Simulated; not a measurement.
# Geometry relaxation of CoW$_{3}$Si$_{6}$ (part 1 of 3)

The run: geometry relaxation of CoW$_{3}$Si$_{6}$ (slab, 10 atoms in the cell). Method and program: DFT PBEsol, scalar-relativistic, plane waves, PAW, spin-polarised.

The structure derives from an entry of the Crystallography Open Database. The input holds or restrains some coordinates. Forces given for the steps count only the free coordinates. It belongs to a series of runs on one base structure; here: Co over the place (0/4, 2/4) of the surface cell, its height relaxed. Figures and captions count atoms from 1; the log counts them from 0 in places.

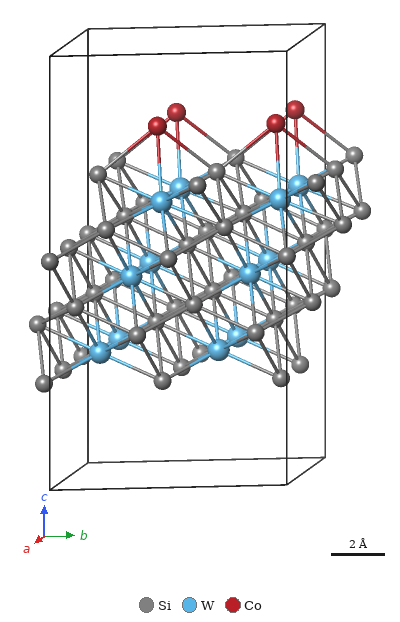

Figure 1. The starting structure (ball-and-stick view of the 2 × 2 repeat of the cell, with the vacuum cut short, seen slightly off an axis; bonded neighbours outside the cell are drawn too). An atom can appear more than once, as a periodic image.

Results in brief:

- outcome: converged under the restraints of the input
- electrons treated: 83
- free energy: −39590.1597 eV
- work function, top face: 3.77 eV
- work function, bottom face: 5.07 eV
- Fermi energy: 3.188 eV
- gap on the k-point mesh: none (metallic)
- net moment of the cell: 1.62 μB
- integrated absolute moment: 1.87 μB
- final volume: 363.94 Å³
- work function (upper face): 3.77 eV
- largest force (length of the vector) at the end, held atoms and coordinates included: 1.618 eV/Å
- hardware: 2 threads of Intel Xeon (Granite Rapids), 32 GiB of memory available, shared host
- wall time: 6.6 min (CPU time 13 min)
- peak memory: 1.4 GiB

Notes:

Warnings of the run: the exchange-correlation potential is rough where the density is thin. Spin–orbit coupling is left out, which matters for W.

Input file:
```yaml
crystal:
  lattice:
    - [3.2024995635, 0.0, 0.0]
    - [-1.6012497817, 4.2232001595, 0.0]
    - [0.0, 0.0, 26.9092506126]
  atoms:
    - { symbol: Si, position: [0.4301706655, 0.8603413311, 0.3158765037] }
    - { symbol: W, position: [0.1437589316, 0.2875178631, 0.3527131645] }
    - { symbol: Si, position: [0.8573471976, 0.7146943951, 0.3895498253] }
    - { symbol: Si, position: [0.573929597, 0.1478591941, 0.4260013976] }
    - { symbol: W, position: [0.2864726649, 0.5728754144, 0.4627559927] }
    - { symbol: Si, position: [0.0007512549, 0.0014566059, 0.5000789032] }
    - { symbol: Si, position: [0.7148788123, 0.4290563272, 0.5379624458] }
    - { symbol: W, position: [0.4249674016, 0.8495558663, 0.5702575823] }
    - { symbol: Si, position: [0.1348209277, 0.2685091655, 0.6061027531] }
    - { symbol: Co, position: [0.1348209277, 0.7685091655, 0.6729942479], spin: 3.0 }
basis:
  ecutwfc: 420
kpoints:
  mp_grid: { grid: [10, 7, 1] }
hamiltonian:
  xc: pbesol
scf:
  occupations: { method: gaussian, width: 0.1 }
output:
  forces: true
  eigenvalues: true
  populations: true
  write_density: true
  write_potential: true
  elf: true
  volumetric_format: npy
magnetization:
  spin_polarized: true
relax:
  adjacent_minimum: "off"
  f_tol: 0.02
  max_steps: 25
  constraints: [{ sites: [0, 1, 2, 3, 4, 5, 6, 7, 8] }, { site: 9, fix: xy }]
efield:
  axis: 3
  dipole_correction: true
  ramp_width: 0.04
```

Launch command:
```bash
dft run input.yaml --threads 2 --pin off --max-ram 5120MiB --backend cpu --events-out ev --progress --plain --runs-dir out
```

Log:
```
Engine: dft, x86_64-unknown-linux-gnu
Pseudopotentials: kind: paw
Pseudopotential: Si, paw, valence charge 4, recommended cutoff 420 eV (normal), Si.paw
Pseudopotential: W, paw, valence charge 14, recommended cutoff 420 eV (normal), W.paw
Pseudopotential: Co, paw, valence charge 17, recommended cutoff 420 eV (normal), Co.paw
Functional definition: PBEsol
  exchange = pbesol_x
  correlation = pbesol_c
Crystal: 10 atoms, lattice volume = 363.942 Å³
Basis set: ecut = 420 eV, 7159 PW (Γ), exchange–correlation on 48×64×360 points (8 copies of the dense FFT grid, shifted against one another)
Bands: 53, of which v1, the nominal top of the filled ones, is band 42 counted from 1 (41 counted from 0)
Symmetry: 1 space group operations
k-points: 36 of 70 (time reversal used)
Non-local potential: Si, projectors of the file, l = 0: 2, l = 1: 2, l = 2: 2
Non-local potential: W, projectors of the file, l = 0: 3, l = 1: 2, l = 2: 2, l = 3: 1
Non-local potential: Co, projectors of the file, l = 0: 3, l = 1: 2, l = 2: 3, l = 3: 1
PAW form: soft (Blöchl's): semilocal exchange-correlation on the pseudo side does not see the compensation charge
PAW frozen core: Si, regenerated for the run's functional, and the local potential with it (the file was generated under x = pbe(κ = 0.804, μ = 0.2195149727645171), c = pbe(β = 0.06672455060314922))
PAW frozen core: W, regenerated for the run's functional, and the local potential with it (the file was generated under x = pbe(κ = 0.804, μ = 0.2195149727645171), c = pbe(β = 0.06672455060314922))
PAW frozen core: Co, regenerated for the run's functional, and the local potential with it (the file was generated under x = pbe(κ = 0.804, μ = 0.2195149727645171), c = pbe(β = 0.06672455060314922))
PAW one-centre angular grid: Si, 110 points (default); XC on 64 Gauss nodes
PAW one-centre angular grid: W, 590 points (default); XC on 64 Gauss nodes
PAW one-centre angular grid: Co, 590 points (default); XC on 64 Gauss nodes
Initial density: superposition of atomic densities (neutral atoms: chi_scale 0, normalization atom)
Starting moments: Σ|m| = 3 μB on 1 of 10 sites
Initial wavefunctions: pseudopotential atomic-orbital guess
Functional: x = pbesol(κ = 0.804, μ = 0.12345679012345678), c = pbesol(β = 0.046)
SCF iter   1: F=—  HF=-39591.884238 eV  |F-HF|=—  |Δ(HF+E_count)|=         —  Δρ=1.88e-2 (↑1.65e-2 ↓1.88e-2)  dr2=4.93e1  dr2_m=6.60e-2  M=2.781 μB ∫|m|=3.048 μB  β_m=1.00  ethr=3.10e-3  p=0.000 e·Å  D=7.92e-8 V/Å  ΔV_dip=-0.00 eV  dr2_dipole=1.28e1  V_vac-E_F(+/−)=7.14/7.14 eV  ⟨swp⟩=12.0  Hψ=23013  notcnv=0
Mixer restart at iter 1: flushing history
efield: sawtooth ramp at fractional position 0.9744 (placed from the atoms, in the widest stretch of the axis that holds none; the zero of the levels goes with the place), width 0.0400; the density the first Hamiltonian is built on has a dipole p = 0.000 e·Å; the dipole correction subtracts the counter field D = 7.92e-8 V/Å, which shifts the + side's vacuum level by -0.00 eV against the − side's; the planar-averaged density in the ramp window peaks in size at 4.1e-6 e/Å³
preconditioner: auto → LDOS  [metal: Δε(μ)=0.003 eV  Ē_g=6.656 eV  σ=0.100 eV  W_gap=0.02  n_scr=56 (ndim 8)  ℏωp=13.9 eV  f_vac=0.517  D(μ)=9.36/eV (n_scr^D=64)]
spin=Collinear: LDOS preconditioning applied to the charge; magnetization (m = ρ↑ − ρ↓) channel mixes plain (no charge-response kernel on spin).
SCF iter   2: F=—  HF=-39589.762752 eV  |F-HF|=—  |Δ(HF+E_count)|=    2.12e0  Δρ=1.64e-2 (↑1.64e-2 ↓1.15e-2)  dr2=2.07e1  dr2_m=9.80e-2  M=2.474 μB ∫|m|=2.921 μB  β_m=0.50  ethr=3.10e-3  p=0.050 e·Å  D=2.49e-2 V/Å  ΔV_dip=-0.67 eV  dr2_dipole=5.21e0  V_vac-E_F(+/−)=5.73/6.40 eV  ⟨swp⟩=3.5  Hψ=7158  notcnv=0  defer=218
density mixer auto → msr1: a metal under ldos (density of states about μ 1.26 of a free-electron gas's, 56 screened modes)
SCF iter   3: F=—  HF=-39588.829148 eV  |F-HF|=—  |Δ(HF+E_count)|=   9.34e-1  Δρ=1.22e-2 (↑1.22e-2 ↓1.19e-2)  dr2=3.69e0  dr2_m=4.29e-1  M=2.105 μB ∫|m|=2.532 μB  β_m=0.71  ethr=3.10e-3  p=0.158 e·Å  D=7.85e-2 V/Å  ΔV_dip=-2.11 eV  dr2_dipole=2.33e0  V_vac-E_F(+/−)=3.20/5.32 eV  ⟨swp⟩=5.9  Hψ=8766  notcnv=0  defer=235
SCF iter   4: F=—  HF=-39588.943549 eV  |F-HF|=—  |Δ(HF+E_count)|=   1.14e-1  Δρ=6.84e-3 (↑6.84e-3 ↓5.68e-3)  dr2=3.80e-1  dr2_m=1.08e-1  M=2.153 μB ∫|m|=2.485 μB  β_m=0.74  ethr=3.10e-3  p=0.068 e·Å  D=3.40e-2 V/Å  ΔV_dip=-0.91 eV  dr2_dipole=2.00e-1  V_vac-E_F(+/−)=4.18/5.09 eV  ⟨swp⟩=3.6  Hψ=5133  notcnv=0  defer=246
SCF iter   5: F=—  HF=-39588.991404 eV  |F-HF|=—  |Δ(HF+E_count)|=   4.79e-2  Δρ=5.38e-3 (↑5.38e-3 ↓2.33e-3)  dr2=4.40e-1  dr2_m=2.27e-2  M=2.154 μB ∫|m|=2.431 μB  β_m=0.71  ethr=4.58e-4  p=0.061 e·Å  D=3.05e-2 V/Å  ΔV_dip=-0.82 eV  dr2_dipole=2.33e-1  V_vac-E_F(+/−)=4.30/5.12 eV  ⟨swp⟩=2.7  Hψ=6008  notcnv=0  defer=243
SCF iter   6: F=—  HF=-39588.990245 eV  |F-HF|=—  |Δ(HF+E_count)|=   1.16e-3  Δρ=1.97e-3 (↑1.36e-3 ↓1.97e-3)  dr2=3.46e-1  dr2_m=4.80e-3  M=2.108 μB ∫|m|=2.355 μB  β_m=0.67  ethr=4.58e-4  p=0.061 e·Å  D=3.02e-2 V/Å  ΔV_dip=-0.81 eV  dr2_dipole=2.27e-1  V_vac-E_F(+/−)=4.26/5.07 eV  ⟨swp⟩=2.2  Hψ=5061  notcnv=0  defer=242
SCF iter   7: F=—  HF=-39588.978030 eV  |F-HF|=—  |Δ(HF+E_count)|=         —  Δρ=8.33e-4 (↑3.79e-4 ↓8.33e-4)  dr2=9.27e-3  dr2_m=6.17e-4  M=2.067 μB ∫|m|=2.303 μB  β_m=0.67  ethr=4.16e-4  p=0.086 e·Å  D=4.28e-2 V/Å  ΔV_dip=-1.15 eV  dr2_dipole=1.03e-3  V_vac-E_F(+/−)=3.89/5.04 eV  ⟨swp⟩=2.3  Hψ=4811  notcnv=0  defer=244
SCF iter   8: F=—  HF=-39588.979801 eV  |F-HF|=—  |Δ(HF+E_count)|=   1.77e-3  Δρ=5.57e-4 (↑1.54e-4 ↓5.57e-4)  dr2=7.46e-3  dr2_m=3.11e-4  M=2.072 μB ∫|m|=2.311 μB  β_m=0.67  ethr=1.12e-5  p=0.086 e·Å  D=4.26e-2 V/Å  ΔV_dip=-1.15 eV  dr2_dipole=4.48e-3  V_vac-E_F(+/−)=3.92/5.07 eV  ⟨swp⟩=2.5  Hψ=6117  notcnv=0  defer=241
SCF iter   9: F=—  HF=-39588.979941 eV  |F-HF|=—  |Δ(HF+E_count)|=   1.40e-4  Δρ=5.32e-4 (↑1.71e-4 ↓5.32e-4)  dr2=2.86e-3  dr2_m=2.62e-4  M=2.066 μB ∫|m|=2.305 μB  β_m=0.79  ethr=8.99e-6  p=0.092 e·Å  D=4.55e-2 V/Å  ΔV_dip=-1.22 eV  dr2_dipole=1.04e-3  V_vac-E_F(+/−)=3.83/5.06 eV  ⟨swp⟩=2.1  Hψ=4588  notcnv=0  defer=241
SCF iter  10: F=—  HF=-39588.980412 eV  |F-HF|=—  |Δ(HF+E_count)|=   4.71e-4  Δρ=3.19e-4 (↑7.58e-5 ↓3.19e-4)  dr2=6.14e-4  dr2_m=9.02e-5  M=2.064 μB ∫|m|=2.306 μB  β_m=0.43  ethr=3.44e-6  p=0.093 e·Å  D=4.64e-2 V/Å  ΔV_dip=-1.25 eV  dr2_dipole=1.99e-4  V_vac-E_F(+/−)=3.82/5.07 eV  ⟨swp⟩=2.0  Hψ=4372  notcnv=0  defer=241
SCF iter  11: F=—  HF=-39588.980778 eV  |F-HF|=—  |Δ(HF+E_count)|=   3.65e-4  Δρ=2.64e-4 (↑7.25e-5 ↓2.64e-4)  dr2=2.53e-4  dr2_m=7.05e-5  M=2.064 μB ∫|m|=2.306 μB  β_m=0.34  ethr=7.39e-7  p=0.094 e·Å  D=4.69e-2 V/Å  ΔV_dip=-1.26 eV  dr2_dipole=1.09e-4  V_vac-E_F(+/−)=3.81/5.07 eV  ⟨swp⟩=2.0  Hψ=6744  notcnv=0  defer=240
SCF iter  12: F=—  HF=-39588.981135 eV  |F-HF|=—  |Δ(HF+E_count)|=   3.58e-4  Δρ=2.22e-4 (↑4.85e-5 ↓2.22e-4)  dr2=5.28e-5  dr2_m=4.85e-5  M=2.063 μB ∫|m|=2.307 μB  β_m=0.68  ethr=3.05e-7  p=0.095 e·Å  D=4.72e-2 V/Å  ΔV_dip=-1.27 eV  dr2_dipole=1.21e-5  V_vac-E_F(+/−)=3.80/5.07 eV  ⟨swp⟩=2.5  Hψ=6976  notcnv=0  defer=240
SCF iter  13: F=—  HF=-39588.981443 eV  |F-HF|=—  |Δ(HF+E_count)|=   3.08e-4  Δρ=1.98e-4 (↑2.66e-5 ↓1.98e-4)  dr2=4.36e-5  dr2_m=3.64e-5  M=2.061 μB ∫|m|=2.306 μB  β_m=0.84  ethr=6.36e-8  p=0.095 e·Å  D=4.72e-2 V/Å  ΔV_dip=-1.27 eV  dr2_dipole=8.53e-6  V_vac-E_F(+/−)=3.80/5.07 eV  ⟨swp⟩=3.0  Hψ=7865  notcnv=0  defer=240
SCF iter  14: F=—  HF=-39588.981725 eV  |F-HF|=—  |Δ(HF+E_count)|=   2.82e-4  Δρ=1.55e-4 (↑3.04e-5 ↓1.55e-4)  dr2=2.93e-5  dr2_m=2.31e-5  M=2.058 μB ∫|m|=2.304 μB  β_m=0.92  ethr=5.25e-8  p=0.094 e·Å  D=4.66e-2 V/Å  ΔV_dip=-1.26 eV  dr2_dipole=3.63e-6  V_vac-E_F(+/−)=3.81/5.07 eV  ⟨swp⟩=3.1  Hψ=7842  notcnv=0  defer=241
SCF iter  15: F=—  HF=-39588.981902 eV  |F-HF|=—  |Δ(HF+E_count)|=   1.77e-4  Δρ=1.21e-4 (↑2.86e-5 ↓1.21e-4)  dr2=2.93e-5  dr2_m=1.41e-5  M=2.055 μB ∫|m|=2.301 μB  β_m=0.70  ethr=3.53e-8  p=0.093 e·Å  D=4.65e-2 V/Å  ΔV_dip=-1.25 eV  dr2_dipole=3.92e-6  V_vac-E_F(+/−)=3.82/5.07 eV  ⟨swp⟩=3.0  Hψ=8093  notcnv=0  defer=241
SCF iter  16: F=—  HF=-39588.982025 eV  |F-HF|=—  |Δ(HF+E_count)|=   1.23e-4  Δρ=7.08e-5 (↑1.68e-5 ↓7.08e-5)  dr2=1.89e-5  dr2_m=4.62e-6  M=2.051 μB ∫|m|=2.297 μB  β_m=0.97  ethr=3.53e-8  p=0.093 e·Å  D=4.62e-2 V/Å  ΔV_dip=-1.24 eV  dr2_dipole=2.57e-6  V_vac-E_F(+/−)=3.82/5.07 eV  ⟨swp⟩=3.3  Hψ=8263  notcnv=0  defer=240
SCF iter  17: F=—  HF=-39588.982075 eV  |F-HF|=—  |Δ(HF+E_count)|=   5.07e-5  Δρ=5.99e-5 (↑2.91e-5 ↓5.99e-5)  dr2=2.84e-5  dr2_m=3.25e-6  M=2.048 μB ∫|m|=2.295 μB  β_m=0.98  ethr=2.27e-8  p=0.093 e·Å  D=4.64e-2 V/Å  ΔV_dip=-1.25 eV  dr2_dipole=9.57e-6  V_vac-E_F(+/−)=3.82/5.07 eV  ⟨swp⟩=3.1  Hψ=8238  notcnv=0  defer=240
SCF iter  18: F=—  HF=-39588.982079 eV  |F-HF|=—  |Δ(HF+E_count)|=   3.86e-6  Δρ=4.94e-5 (↑1.87e-5 ↓4.94e-5)  dr2=1.68e-5  dr2_m=1.71e-6  M=2.048 μB ∫|m|=2.295 μB  β_m=0.99  ethr=2.27e-8  p=0.093 e·Å  D=4.64e-2 V/Å  ΔV_dip=-1.25 eV  dr2_dipole=1.84e-6  V_vac-E_F(+/−)=3.82/5.07 eV  ⟨swp⟩=2.0  Hψ=6128  notcnv=0  defer=240
SCF iter  19: F=—  HF=-39588.982081 eV  |F-HF|=—  |Δ(HF+E_count)|=   1.66e-6  Δρ=8.52e-5 (↑1.93e-5 ↓8.52e-5)  dr2=2.07e-5  dr2_m=4.58e-6  M=2.048 μB ∫|m|=2.296 μB  β_m=0.79  ethr=1.20e-8  p=0.094 e·Å  D=4.65e-2 V/Å  ΔV_dip=-1.25 eV  dr2_dipole=3.22e-10  V_vac-E_F(+/−)=3.82/5.07 eV  ⟨swp⟩=34.2  Hψ=50708  notcnv=0
SCF iter  20: F=-39588.982085 eV  HF=-39588.982085 eV  |F-HF|=6.53e-8  |Δ(HF+E_count)|=   3.80e-6  Δρ=5.88e-6 (↑3.87e-6 ↓5.88e-6)  dr2=2.59e-7  dr2_m=2.70e-8  M=2.047 μB ∫|m|=2.295 μB  ethr=1.20e-8  p=0.093 e·Å  D=4.65e-2 V/Å  ΔV_dip=-1.25 eV  dr2_dipole=9.27e-9  V_vac-E_F(+/−)=3.82/5.07 eV  ⟨swp⟩=16.6  Hψ=38038  notcnv=0
SCF 1 converged in 20 iterations: F = -39588.982085 eV  dr2 = 2.59e-7
  greatest PAW one-centre occupation: 1.004 electrons in one spin orbital (limit 2), on the Co atom at site 9 (counted from 0), in its partial waves of l = 1
relax step   1: F+E_penalty+E_count = -39588.98208467 eV  Δ(F+E_penalty+E_count) = +0.000e0 eV  max|allowed force component| = 2.211e0 eV/Å  Δτ_max = 0.0000 Å  (20 SCF iters, dr2 threshold 1.00e-5 eV, accepted)
Initial density: handed on by an earlier stage of this run
Starting moments: Σ|m| = 3 μB on 1 of 10 sites; this step starts from the density that it was given
Initial wavefunctions: those handed on with the density
iter 1 solved again at ethr=6.02e-4 eV; its pass at ethr=3.10e-3 eV (dr2=4.99e-1 eV) is discarded
```
